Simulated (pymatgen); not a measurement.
# X-ray and neutron powder patterns of Ca₂Fe₂O₅

Ca₂Fe₂O₅, orthorhombic, space group Pmn2₁ (No. 31), with a = 8.237 Å, b = 5.515 Å and c = 5.371 Å (computed by DFT). The two patterns below are simulations from the same structure, for X-rays of 1 Å and neutrons of 1.225 Å (without magnetic scattering). The axis Q = 4π sin θ/λ doesn’t depend on the wavelength, so lines of the same planes stand at the same place.

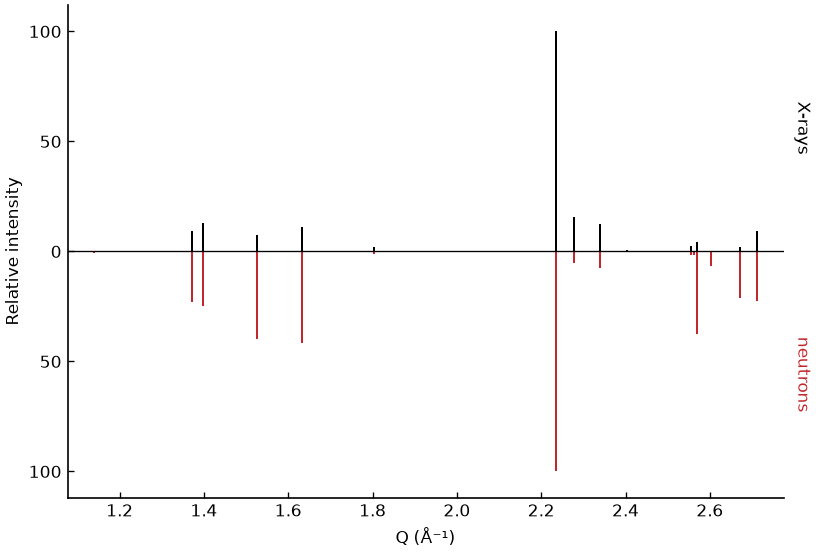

(211), at d = 2.812 Å, is the strongest line with both in the range shown. (301) goes from 4 % with X-rays to 38 % with neutrons. X-rays scatter from electrons, so Fe with 26 of them outweighs O with 8, and the atoms' scattering falls off towards high Q. Neutrons scatter from nuclei, without such a fall-off, and with scattering lengths that have nothing to do with the number of electrons: 9.4 fm for Fe, 4.7 fm for Ca and 5.8 fm for O. The X-ray pattern was computed with B factors of 0.6 to 0.8 Å², the neutron pattern with the atoms at rest. Both patterns are scaled to their strongest line in the range shown; lines under about 0.5 % are missing. Whether Ca₂Fe₂O₅ takes this structure at room conditions isn't tested here.

Run times and hardware (pymatgen, Ca2Fe2O5), all on 1 thread of Arm Neoverse V1, shared host:

| run | wall time |
| --- | --- |
| X-ray powder pattern | 1.9 s |
| neutron powder pattern | 1.9 s |
